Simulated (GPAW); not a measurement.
Consider Ca2NF (R-3m).

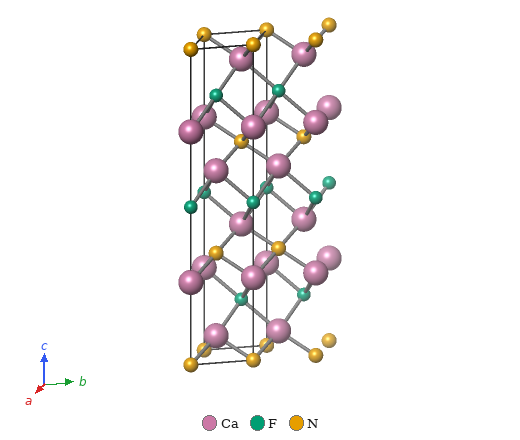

The structure (calcium pink, fluorine teal, nitrogen orange). Bonds to atoms that aren't drawn are left out. 1×2×1 conventional cells are drawn. Some periodic images of atoms are drawn too.

```xyz
4
Lattice="1.7717 1.0229 5.8215 -1.7717 1.0229 5.8215 0.0000 -2.0458 5.8215" Properties=species:S:1:pos:R:3 pbc="T T T"
Ca    0.0000    0.0000   12.8993
Ca    0.0000    0.0000    4.5653
F     0.0000    0.0000    8.7323
N     0.0000    0.0000    0.0000
```

Absorber: atom 3, with 6 Ca at 2.63 Å (octahedral, site symmetry -3m). Method: GPAW, LDA, full core hole (charged cell), 16-atom cell with 7.1 Å between holes, 4×4×4 k points, dipole transitions, Gaussian full width 0.9 eV up to 4 eV, rising linearly to 3.5 eV at 25 eV.

Q: Where do the maxima of the F K edge fall?

Main maxima up to 24 eV above the zero (height): 2.0 eV (2.33), 3.0 eV (2.31), 6.1 eV (1.11), 13.2 eV (0.67) and 19.6 eV (2.03). A K edge sees empty p states on the absorber. The total-energy difference plus the lowest empty eigenvalue puts the zero at 689.92 eV. One term is added: -9.89 eV, since the hole is spin-paired here and a spin-polarised one costs that much less in the free atom (computed apart). The photon energy is then 680.03 eV. The functional and the charged cell's background leave an error in such absolute values: in the free atom LDA prices this hole 4.7 eV below PBE (computed apart), and PBE is itself good to a few eV.

The F K spectrum (energy from the lowest empty level; intensity scaled to a mean of 1 over the first 20 eV; polarised curves are means over the symmetry-equivalent atoms):

```
E (eV)  isotropic  ε ⊥ c  ε ∥ c
  -2.0       0.00   0.00   0.00
  -0.5       0.00   0.00   0.00
   1.0       0.48   0.65   0.14
   2.5       2.15   2.31   1.84
   4.0       1.35   0.60   2.86
   5.5       0.99   0.89   1.19
   7.0       0.94   1.14   0.53
   8.5       0.76   0.77   0.75
  10.0       0.41   0.31   0.59
  11.5       0.37   0.40   0.30
  13.0       0.66   0.79   0.40
  14.5       0.53   0.54   0.49
  16.0       0.73   0.80   0.59
  17.5       1.29   1.36   1.14
  19.0       1.94   1.93   1.97
  20.5       1.88   1.85   1.93
  22.0       1.21   1.13   1.39
  23.5       0.66   0.55   0.87
  25.0       0.45   0.40   0.55
  26.5       0.53   0.53   0.54
  28.0       0.74   0.77   0.68
```

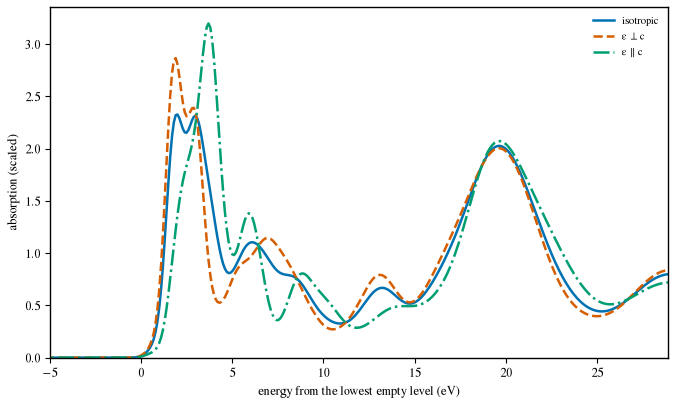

The F K edge.

The mesh is coarse (0.27 Å⁻¹ between points), so small maxima may be mesh ripples. Lifetime broadening is put in by hand, and intensities beyond about 20 eV depend on it and on the partial waves. The structure is a computed Materials Project entry and may be a hypothetical form.

Measured cost of the runs behind these results (GPAW, LDA, Ca2NF, cutoff 500 eV), all on 4 MPI ranks of Arm Neoverse V2, shared host:

| run | atoms | k-mesh | spectrum's k-mesh | empty bands | core hole | wall time |
| --- | --- | --- | --- | --- | --- | --- |
| SCF | 4 | 8×8×8 | – | – | – | 36 s |
| core-level spectrum | 16 | 3×3×3 | 4×4×4 | 153 | FCH | 4.8 min |

[Banner, clock and machine lines of the logs are left out without a mark of their own.]

[Logs are printed without paths, hosts, clocks, repeated set-up lines and the standing remarks that a program may print on its own settings, such as how far it seeks lower states.]

[Hosts, paths, dates, database ids (printed as entryN), source tags and the programs' standing remarks are cut or masked in the printed files.]

[Lists of maxima count a maximum above −3 eV only where it reaches 4 % of the highest in the window and stands out from its surroundings by 2 % of it (1.5 % where it reaches 55 %); shoulders and weaker maxima are passed over, and of the rest the first, up to two pre-edge ones and the few strongest are named.]
